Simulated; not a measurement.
# Li₂Pd: a line through an energy map, part 2 of 2

Aim: follow the energy of Li₂Pd (P6/mmm, No. 191; 3 atoms in the cell) along one coordinate, volume per atom, with the other held at c/a of the conventional cell = 0.651.

DFT PBEsol, scalar-relativistic, plane waves, PAW. Earlier steps stand in the parts before.

### 7 Point (14.10 Å³, 0.651)

input.yaml

```yaml
crystal:
  lattice:
    - [4.218320274, 0.0, 0.0]
    - [-2.109160137, 3.6531725186, 0.0]
    - [0.0, 0.0, 2.7457046663]
  atoms:
    - { symbol: Li, position: [0.3333333333, 0.6666666667, 0.5] }
    - { symbol: Li, position: [0.6666666667, 0.3333333333, 0.5] }
    - { symbol: Pd, position: [0.0, 0.0, 0.0] }
basis:
  ecutwfc: 520.0
kpoints:
  mp_grid: { grid: [12, 12, 16] }
hamiltonian:
  xc: pbesol
  pseudopotentials: { kind: paw }
scf:
  occupations: { method: gaussian, width: 0.15 }
output:
  forces: true
  stress: true
  eigenvalues: true
```

On the command line:

```sh
$ dft run input.yaml --threads 1 --pin off --max-ram 2048MiB --backend cpu --events-out ev --progress --plain --runs-dir out
```

The log of the run:

```text
Warning: RAYON_NUM_THREADS=1 ignored (pool sized by the plan → 1); use --threads N
Engine: dft, aarch64-unknown-linux-gnu
Pseudopotentials: kind: paw
Pseudopotential: Li, paw, valence charge 3, recommended cutoff 420 eV (normal), Li.paw
Pseudopotential: Pd, paw, valence charge 18, recommended cutoff 420 eV (normal), Pd.paw
Functional definition: PBEsol
  exchange = pbesol_x
  correlation = pbesol_c
Crystal: 3 atoms, lattice volume = 42.312 Å³
Basis set: ecut = 520 eV, 1145 PW (Γ), exchange–correlation on 64×64×48 points (8 copies of the dense FFT grid, shifted against one another)
Bands: 16, of which v1, the nominal top of the filled ones, is band 12 counted from 1 (11 counted from 0)
Symmetry: 24 space group operations
Space group: P6/mmm (ITA 191), of the structure as read, at distance tolerance 3.5e-5 Å
k-points: 171 of 2304
Non-local potential: Li, projectors of the file, l = 0: 3, l = 1: 2, l = 2: 1
Non-local potential: Pd, projectors of the file, l = 0: 2, l = 1: 2, l = 2: 2, l = 3: 1
PAW form: soft (Blöchl's): semilocal exchange-correlation on the pseudo side does not see the compensation charge
PAW frozen core: Pd, regenerated for the run's functional, and the local potential with it (the file was generated under x = pbe(κ = 0.804, μ = 0.2195149727645171), c = pbe(β = 0.06672455060314922))
PAW one-centre angular grid: Li, 110 points (default); XC on 64 Gauss nodes
PAW one-centre angular grid: Pd, 590 points (default); XC on 64 Gauss nodes
Initial density: superposition of atomic densities (neutral atoms: chi_scale 0, normalization atom), corrected by the library's trained network
Initial wavefunctions: pseudopotential atomic-orbital guess
Functional: x = pbesol(κ = 0.804, μ = 0.12345679012345678), c = pbesol(β = 0.046)
SCF iter   1: F=—  HF=-7313.634219 eV  |F-HF|=—  |Δ(HF+E_count)|=         —  Δρ=7.86e-3  dr2=2.77e-2  ethr=1.77e-3  ⟨swp⟩=4.4  Hψ=12258  notcnv=0
preconditioner: auto → none  [metal: Δε(μ)=0.026 eV  Ē_g=7.255 eV  σ=0.150 eV  W_gap=0.10  n_scr=8 (ndim 8)  ℏωp=19.8 eV  f_vac=0.000  D(μ)=0.66/eV (n_scr^D=0)  sad-step TF]
SCF iter   2: F=—  HF=-7313.629903 eV  |F-HF|=—  |Δ(HF+E_count)|=   4.32e-3  Δρ=3.76e-3  dr2=7.65e-3  ethr=1.15e-4  ⟨swp⟩=1.0  Hψ=4104  notcnv=0
SCF iter   3: F=—  HF=-7313.628427 eV  |F-HF|=—  |Δ(HF+E_count)|=   1.48e-3  Δρ=4.06e-4  dr2=1.08e-4  ethr=3.19e-5  ⟨swp⟩=2.2  Hψ=3614  notcnv=0
SCF iter   4: F=—  HF=-7313.628406 eV  |F-HF|=—  |Δ(HF+E_count)|=   2.05e-5  Δρ=8.16e-5  dr2=1.79e-6  ethr=4.51e-7  ⟨swp⟩=2.4  Hψ=4082  notcnv=0
SCF iter   5: F=—  HF=-7313.628411 eV  |F-HF|=—  |Δ(HF+E_count)|=   5.05e-6  Δρ=1.21e-5  dr2=2.85e-8  ethr=7.48e-9  ⟨swp⟩=2.1  Hψ=4335  notcnv=0
SCF iter   6: F=-7313.628411 eV  HF=-7313.628411 eV  |F-HF|=4.82e-11  |Δ(HF+E_count)|=   1.04e-8  Δρ=1.49e-6  dr2=4.04e-10  ethr=1.19e-10  ⟨swp⟩=1.8  Hψ=8595  notcnv=0
SCF 1 converged in 6 iterations: F = -7313.628411 eV  dr2 = 4.04e-10
SCF converged after 6 iterations
Free energy (F): -7313.628411 eV
Harris-Foulkes:  -7313.628411 eV  (|F-HF|=4.82e-11)
Internal energy: -7313.620725 eV  (E = F + TS)
E sigma→0 (E₀):  -7313.624568 eV
Entropy (-TS):   -0.007686 eV (-2.562 meV/atom)
Fermi energy:    8.264906 eV
--- Per-component energies (eV) ---
  E_band       = -476.528976
  E_kinetic    = 560.304267
  E_local      = -3059.843571  (includes V_loc(G=0)·N_el)
  E_nonlocal   = 152.585480
  E_hartree    = 1231.882679
  E_xc         = -188.954146
  E_vxc        = -238.727592  (∫ρ·V_xc dr)
  E_paw        = -3724.784033  (= ΣΔE_a)
  E_vpaw       = -354.613196  (= ΣTr[D̂ρ^β])
  E_aug_tail   = -0.000137  (compensation charges beyond the density's cutoff)
  E_ewald      = -2285.113788
  E_core_change = 0.302524  (= ΣΔE_core)
  E_smearing   = -0.007686  (= −TS)
  E_closure    = 0.000000  (closes the sum)
  Σ components = -7313.628411   (vs F -7313.628411, Δ=0.00e0)
--- Forces (eV/Å), atoms counted from 1 ---
  atom   1  Li    -0.00000000     0.00000000     0.00000000
  atom   2  Li    -0.00000000    -0.00000000     0.00000000
  atom   3  Pd     0.00000000    -0.00000000     0.00000000
  max |Σ_I F_I| component: 2.31e-18 eV/Å
--- Stress (GPa, compression-positive) ---
       -1.145267       0.000000      -0.000000
        0.000000      -1.145267      -0.000000
       -0.000000      -0.000000      -5.030099
  P = ⅓ Tr σ = -2.4402 GPa (-24.402 kbar)
--- Band table (eV; the first three rows and the last of 171) ---
  k-point 0: bands = ["-75.5863", "-41.3253", "-41.3253", "-41.2548", "-36.9469", "-36.8447", "3.1157", "4.6697", "5.3694", "5.3694", "7.1441", "7.1441", "12.4770", "12.4770", "13.8289", "13.8289"]
  k-point 1: bands = ["-75.5856", "-41.3245", "-41.3245", "-41.2634", "-36.9459", "-36.8439", "3.2009", "4.7306", "5.3970", "5.3970", "7.0315", "7.0315", "12.6562", "12.6562", "13.8533", "13.8533"]
  k-point 2: bands = ["-75.5835", "-41.3221", "-41.3221", "-41.2880", "-36.9433", "-36.8419", "3.4408", "4.9208", "5.4764", "5.4764", "6.7395", "6.7395", "13.1503", "13.1503", "13.9259", "13.9259"]
  k-point 170: bands = ["-75.5672", "-41.4787", "-41.3046", "-41.3046", "-36.8744", "-36.8744", "4.8381", "4.8381", "6.1095", "6.1095", "7.1480", "9.6005", "10.4436", "10.4436", "13.3707", "14.9026"]
```

Run time: 13 s. Hardware: 1 thread of Arm Neoverse N1, shared host; peak memory 0.4 GiB.

That is 7.6 meV/atom from the zero.

### 8 Point (14.65 Å³, 0.651)

input.yaml, as its differences from that of step 7:

```diff
@@ -2,5 +2,5 @@
   lattice:
-    - [4.218320274, 0.0, 0.0]
-    - [-2.109160137, 3.6531725186, 0.0]
-    - [0.0, 0.0, 2.7457046663]
+    - [4.2716775317, 0.0, 0.0]
+    - [-2.1358387658, 3.6993812592, 0.0]
+    - [0.0, 0.0, 2.7804349054]
   atoms:
```

On the command line:

```sh
$ dft run input.yaml --threads 1 --pin off --max-ram 2048MiB --backend cpu --events-out ev --progress --plain --runs-dir out
```

The log of the run:

```text
[... 30 lines left out ...]
SCF 1 converged in 6 iterations: F = -7313.595223 eV  dr2 = 6.52e-10
SCF converged after 6 iterations
Free energy (F): -7313.595223 eV
Harris-Foulkes:  -7313.595223 eV  (|F-HF|=3.24e-10)
Internal energy: -7313.587094 eV  (E = F + TS)
E sigma→0 (E₀):  -7313.591158 eV
Entropy (-TS):   -0.008129 eV (-2.710 meV/atom)
Fermi energy:    7.827500 eV
--- Per-component energies (eV) ---
  E_band       = -485.481917
  E_kinetic    = 559.459741
  E_local      = -3107.419658  (includes V_loc(G=0)·N_el)
  E_nonlocal   = 152.673016
  E_hartree    = 1251.286697
  E_xc         = -188.515566
  E_vxc        = -238.140310  (∫ρ·V_xc dr)
  E_paw        = -3724.803141  (= ΣΔE_a)
  E_vpaw       = -354.629296  (= ΣTr[D̂ρ^β])
  E_aug_tail   = -0.000134  (compensation charges beyond the density's cutoff)
  E_ewald      = -2256.570574
  E_core_change = 0.302524  (= ΣΔE_core)
  E_smearing   = -0.008129  (= −TS)
  E_closure    = 0.000000  (closes the sum)
  Σ components = -7313.595223   (vs F -7313.595223, Δ=0.00e0)
--- Forces (eV/Å), atoms counted from 1 ---
  atom   1  Li    -0.00000000     0.00000000     0.00000000
  atom   2  Li     0.00000000    -0.00000000    -0.00000000
  atom   3  Pd     0.00000000     0.00000000     0.00000000
  max |Σ_I F_I| component: 2.31e-18 eV/Å
--- Stress (GPa, compression-positive) ---
       -2.611194      -0.000000      -0.000000
       -0.000000      -2.611194      -0.000000
       -0.000000      -0.000000      -6.904103
  P = ⅓ Tr σ = -4.0422 GPa (-40.422 kbar)
--- Band table (eV; the first three rows and the last of 171) ---
  k-point 0: bands = ["-75.9434", "-41.6831", "-41.6831", "-41.6243", "-37.4287", "-37.3384", "2.8051", "4.3937", "5.0586", "5.0586", "6.7324", "6.7324", "11.9707", "11.9707", "13.2555", "13.2555"]
  k-point 1: bands = ["-75.9428", "-41.6824", "-41.6824", "-41.6319", "-37.4279", "-37.3377", "2.8869", "4.4527", "5.0847", "5.0847", "6.6273", "6.6273", "12.1414", "12.1414", "13.2808", "13.2808"]
  k-point 2: bands = ["-75.9411", "-41.6804", "-41.6804", "-41.6533", "-37.4256", "-37.3359", "3.1185", "4.6355", "5.1600", "5.1600", "6.3541", "6.3541", "12.6137", "12.6137", "13.3561", "13.3561"]
  k-point 170: bands = ["-75.9274", "-41.8197", "-41.6652", "-41.6652", "-37.3649", "-37.3649", "4.5526", "4.5526", "5.7580", "5.7580", "6.7352", "9.1683", "9.9889", "9.9889", "12.7326", "14.2511"]
```

Wall time 13 s (1 thread of Arm Neoverse N1, shared host); peak memory 0.4 GiB.

That is 18.7 meV/atom from the zero.

### 9 Grid point (15.19 Å³, 0.651)

input.yaml, as its differences from that of step 8:

```diff
@@ -2,5 +2,5 @@
   lattice:
-    - [4.2716775317, 0.0, 0.0]
-    - [-2.1358387658, 3.6993812592, 0.0]
-    - [0.0, 0.0, 2.7804349054]
+    - [4.3238290117, 0.0, 0.0]
+    - [-2.1619145058, 3.7445457658, 0.0]
+    - [0.0, 0.0, 2.8143803037]
   atoms:
@@ -22 +22,5 @@
   eigenvalues: true
+  write_density: true
+  write_potential: true
+  elf: true
+  volumetric_format: npy
```

On the command line:

```sh
$ dft run input.yaml --threads 1 --pin off --max-ram 2048MiB --backend cpu --events-out ev --progress --plain --runs-dir out
```

The log of the run:

```text
[... 30 lines left out ...]
SCF 1 converged in 6 iterations: F = -7313.547328 eV  dr2 = 5.43e-10
SCF converged after 6 iterations
Free energy (F): -7313.547328 eV
Harris-Foulkes:  -7313.547328 eV  (|F-HF|=2.47e-10)
Internal energy: -7313.538775 eV  (E = F + TS)
E sigma→0 (E₀):  -7313.543052 eV
Entropy (-TS):   -0.008552 eV (-2.851 meV/atom)
Fermi energy:    7.422280 eV
--- Per-component energies (eV) ---
  E_band       = -493.811655
  E_kinetic    = 558.703205
  E_local      = -3153.009728  (includes V_loc(G=0)·N_el)
  E_nonlocal   = 152.766308
  E_hartree    = 1269.988058
  E_xc         = -188.106182
  E_vxc        = -237.592005  (∫ρ·V_xc dr)
  E_paw        = -3724.829684  (= ΣΔE_a)
  E_vpaw       = -354.656679  (= ΣTr[D̂ρ^β])
  E_aug_tail   = -0.000128  (compensation charges beyond the density's cutoff)
  E_ewald      = -2229.353148
  E_core_change = 0.302524  (= ΣΔE_core)
  E_smearing   = -0.008552  (= −TS)
  E_closure    = 0.000000  (closes the sum)
  Σ components = -7313.547328   (vs F -7313.547328, Δ=0.00e0)
--- Forces (eV/Å), atoms counted from 1 ---
  atom   1  Li    -0.00000000     0.00000000     0.00000000
  atom   2  Li     0.00000000    -0.00000000     0.00000000
  atom   3  Pd     0.00000000     0.00000000     0.00000000
  max |Σ_I F_I| component: 0.00e0 eV/Å
--- Stress (GPa, compression-positive) ---
       -3.812912       0.000000       0.000000
        0.000000      -3.812912       0.000000
        0.000000       0.000000      -8.369959
  P = ⅓ Tr σ = -5.3319 GPa (-53.319 kbar)
--- Band table (eV; the first three rows and the last of 171) ---
  k-point 0: bands = ["-76.2744", "-42.0148", "-42.0148", "-41.9661", "-37.8826", "-37.8026", "2.5195", "4.1374", "4.7694", "4.7694", "6.3509", "6.3509", "11.5001", "11.5001", "12.7213", "12.7213"]
  k-point 1: bands = ["-76.2739", "-42.0142", "-42.0142", "-41.9727", "-37.8819", "-37.8020", "2.5983", "4.1944", "4.7942", "4.7942", "6.2527", "6.2527", "11.6630", "11.6630", "12.7472", "12.7472"]
  k-point 2: bands = ["-76.2724", "-42.0125", "-42.0125", "-41.9914", "-37.8799", "-37.8004", "2.8225", "4.3700", "4.8656", "4.8656", "5.9965", "5.9965", "12.1153", "12.1153", "12.8247", "12.8247"]
  k-point 170: bands = ["-76.2608", "-42.1372", "-41.9993", "-41.9993", "-37.8264", "-37.8264", "4.2869", "4.2869", "5.4315", "5.4315", "6.3529", "8.7679", "9.5660", "9.5660", "12.1398", "13.6438"]
```

Wall time 20 s (1 thread of Arm Neoverse N1, shared host); peak memory 0.41 GiB.

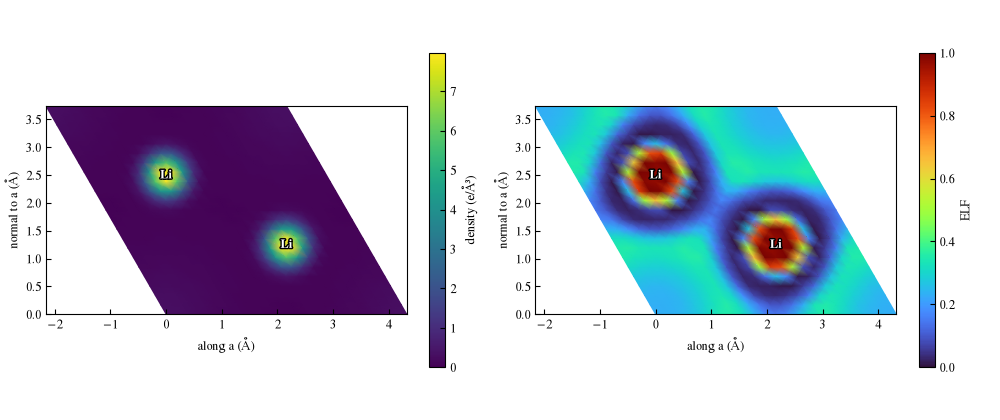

Density (left) and ELF (right) in a lattice plane of the grid's cell (edges 4.32 and 4.32 Å, at 0.500 of the third edge), which holds Li. Only atoms in the plane are labelled. Both are smooth fields of the valence electrons: close to the nuclei they are not physical.

On the map this point reads 34.7 meV/atom.

### 10 A further run, with the input changed

input.yaml, as its differences from that of step 9:

```diff
@@ -11,2 +11,3 @@
   ecutwfc: 520.0
+  ecutrho_ratio: 1
 kpoints:
@@ -18,9 +19,6 @@
   occupations: { method: gaussian, width: 0.15 }
+  max_iter: 100
 output:
   forces: true
+  eigenvalues: true
   stress: true
-  eigenvalues: true
-  write_density: true
-  write_potential: true
-  elf: true
-  volumetric_format: npy
```

On the command line:

```sh
$ dft run input.yaml --threads 1 --pin off --max-ram 2048MiB --backend cpu --events-out ev --progress --plain --runs-dir out
```

The log of the run:

```text
Warning: basis.ecutrho_ratio = 1 (ecutrho = 520 eV) is below the records' recommended 1680 eV
settings of this run that can trade accuracy for cost: basis.ecutrho_ratio < 4. Do not mix this run's numbers with those of runs without the same settings; the input reference describes each key
Warning: RAYON_NUM_THREADS=1 ignored (pool sized by the plan → 1); use --threads N
[... 7 set-up lines as earlier in the session ...]
Crystal: 3 atoms, lattice volume = 45.567 Å³
Basis set: ecut = 520 eV, 1223 PW (Γ), exchange–correlation on 60×60×32 points (8 copies of the dense FFT grid, shifted against one another)
Bands: 16, of which v1, the nominal top of the filled ones, is band 12 counted from 1 (11 counted from 0)
[... 1 set-up line as earlier in the session ...]
Space group: P6/mmm (ITA 191), of the structure as read, at distance tolerance 3.6e-5 Å
k-points: 171 of 2304
[... 9 set-up lines as earlier in the session ...]
SCF iter   1: F=—  HF=-7313.565294 eV  |F-HF|=—  |Δ(HF+E_count)|=         —  Δρ=7.71e-3  dr2=3.05e-2  ethr=1.77e-3  ⟨swp⟩=4.3  Hψ=12277  notcnv=0
preconditioner: auto → none  [metal: Δε(μ)=0.018 eV  Ē_g=6.844 eV  σ=0.150 eV  W_gap=0.07  n_scr=8 (ndim 8)  ℏωp=19.1 eV  f_vac=0.000  D(μ)=0.74/eV (n_scr^D=6)  sad-step TF]
SCF iter   2: F=—  HF=-7313.560833 eV  |F-HF|=—  |Δ(HF+E_count)|=   4.46e-3  Δρ=3.68e-3  dr2=8.53e-3  ethr=1.27e-4  ⟨swp⟩=1.0  Hψ=4104  notcnv=0
SCF iter   3: F=—  HF=-7313.559283 eV  |F-HF|=—  |Δ(HF+E_count)|=   1.55e-3  Δρ=4.35e-4  dr2=1.44e-4  ethr=3.55e-5  ⟨swp⟩=2.1  Hψ=3550  notcnv=0
SCF iter   4: F=—  HF=-7313.559260 eV  |F-HF|=—  |Δ(HF+E_count)|=   2.29e-5  Δρ=8.74e-5  dr2=2.39e-6  ethr=6.00e-7  ⟨swp⟩=2.4  Hψ=3918  notcnv=0
SCF iter   5: F=—  HF=-7313.559258 eV  |F-HF|=—  |Δ(HF+E_count)|=   1.82e-6  Δρ=1.16e-5  dr2=3.12e-8  ethr=9.96e-9  ⟨swp⟩=2.0  Hψ=4338  notcnv=0
SCF iter   6: F=-7313.559258 eV  HF=-7313.559258 eV  |F-HF|=1.36e-10  |Δ(HF+E_count)|=   1.88e-8  Δρ=1.12e-6  dr2=1.74e-10  ethr=1.30e-10  ⟨swp⟩=2.1  Hψ=8594  notcnv=0
SCF 1 converged in 6 iterations: F = -7313.559258 eV  dr2 = 1.74e-10
SCF converged after 6 iterations
Free energy (F): -7313.559258 eV
Harris-Foulkes:  -7313.559258 eV  (|F-HF|=1.36e-10)
Internal energy: -7313.550712 eV  (E = F + TS)
E sigma→0 (E₀):  -7313.554985 eV
Entropy (-TS):   -0.008546 eV (-2.849 meV/atom)
Fermi energy:    7.420568 eV
--- Per-component energies (eV) ---
  E_band       = -493.839326
  E_kinetic    = 558.715227
  E_local      = -3153.113156  (includes V_loc(G=0)·N_el)
  E_nonlocal   = 152.820359
  E_hartree    = 1270.028363
  E_xc         = -188.110957
  E_vxc        = -237.597665  (∫ρ·V_xc dr)
  E_paw        = -3724.866555  (= ΣΔE_a)
  E_vpaw       = -354.747433  (= ΣTr[D̂ρ^β])
  E_aug_tail   = 0.026630  (compensation charges beyond the density's cutoff)
  E_ewald      = -2229.353148
  E_core_change = 0.302524  (= ΣΔE_core)
  E_smearing   = -0.008546  (= −TS)
  E_closure    = 0.000000  (closes the sum)
  Σ components = -7313.559258   (vs F -7313.559258, Δ=0.00e0)
--- Forces (eV/Å), atoms counted from 1 ---
  atom   1  Li    -0.00000000     0.00000000     0.00000000
  atom   2  Li     0.00000000    -0.00000000     0.00000000
  atom   3  Pd     0.00000000     0.00000000     0.00000000
  max |Σ_I F_I| component: 1.16e-18 eV/Å
--- Stress (GPa, compression-positive) ---
       -3.460474       0.000000       0.000000
        0.000000      -3.460474       0.000000
        0.000000       0.000000      -8.243192
  P = ⅓ Tr σ = -5.0547 GPa (-50.547 kbar)
--- Band table (eV; the first three rows and the last of 171) ---
  k-point 0: bands = ["-76.2742", "-42.0166", "-42.0166", "-41.9626", "-37.8841", "-37.8041", "2.5171", "4.1394", "4.7677", "4.7677", "6.3464", "6.3464", "11.4985", "11.4985", "12.7189", "12.7189"]
  k-point 1: bands = ["-76.2737", "-42.0160", "-42.0160", "-41.9691", "-37.8834", "-37.8036", "2.5959", "4.1965", "4.7925", "4.7925", "6.2482", "6.2482", "11.6613", "11.6613", "12.7449", "12.7449"]
  k-point 2: bands = ["-76.2722", "-42.0143", "-42.0143", "-41.9879", "-37.8814", "-37.8020", "2.8202", "4.3721", "4.8640", "4.8640", "5.9921", "5.9921", "12.1135", "12.1135", "12.8223", "12.8223"]
  k-point 170: bands = ["-76.2607", "-42.1337", "-42.0011", "-42.0011", "-37.8279", "-37.8279", "4.2831", "4.2831", "5.4299", "5.4299", "6.3564", "8.7666", "9.5645", "9.5645", "12.1388", "13.6395"]
settings of this run that can trade accuracy for cost: basis.ecutrho_ratio < 4. Do not mix this run's numbers with those of runs without the same settings; the input reference describes each key
```

It took 19 s on 1 thread of Arm Neoverse N1, shared host; peak memory 0.43 GiB.

### 11 Checking the result

The program finished normally, with warnings (cutoff below recommended). Its log warns: «basis.ecutrho_ratio = 1 (ecutrho = 520 eV) is below the records' recommended 1680 eV»

The suspect setting: basis.ecutrho_ratio is 1. The grid or cutoff for the density and potential is too coarse for the wavefunction basis: a density holds Fourier components up to twice the waves' wavevector.

To undo it: delete basis.ecutrho_ratio (the default then holds).

```csv
run,ending,energy change,pressure (GPa),gap (eV),force (eV/Å),cycles,time
step 9,converged,0,-5.3,0.00,0.00,6,20 s
altered,converged,-4.0 meV/atom,-5.1,0.00,0.00,6,19 s
```

Changing the numerical grids moves the energy by -4.0 meV/atom. The log warns that the cutoff is under what these potentials recommend, so the shift holds truncation error.

### 12 What came out

What follows sums up all 2 parts.

| volume per atom (Å³) | step | energy (meV/atom) | slope (meV/atom per Å³) | pressure (GPa) |
| --- | --- | --- | --- | --- |
| 11.93 | 3 | 40.7 | −56 | 9.0 |
| 12.48 | 4 | 17.0 | −32 | 5.1 |
| 13.02 | 5 | 5.1 | −13 | 2.0 |
| 13.56 | 6 | 2.6 | 3 | −0.4 |
| 14.10 | 7 | 7.6 | 15 | −2.4 |
| 14.65 | 8 | 18.7 | 25 | −4.0 |
| 15.19 | 9 | 34.7 | 33 | −5.3 |

Energies count from the relaxed crystal. Slopes come from the forces (and the stress, where the cell changes), not from differences of energies.

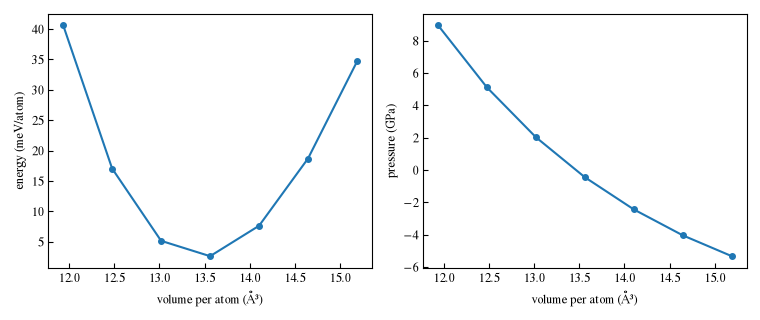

Energy and pressure along the line.

```csv
run,outcome
"step 10, run with ecutrho_ratio 1 (against step 9)","converged, 6 SCF cycles"
```

Along the line the energy is lowest at 13.56 Å³, 2.6 meV/atom from the zero. Energies and slopes round the minimum, fitted together, put the minimum at 13.456 Å³, with a curvature of about 27 meV/atom per (Å³)². V·d²E/dV² there is about 57 GPa, a bulk modulus under this line's constraint. The highest point computed, at 11.93 Å³, lies 38.0 meV/atom above the lowest. This is one cut through a surface in two coordinates; the map's lowest point lies off it.
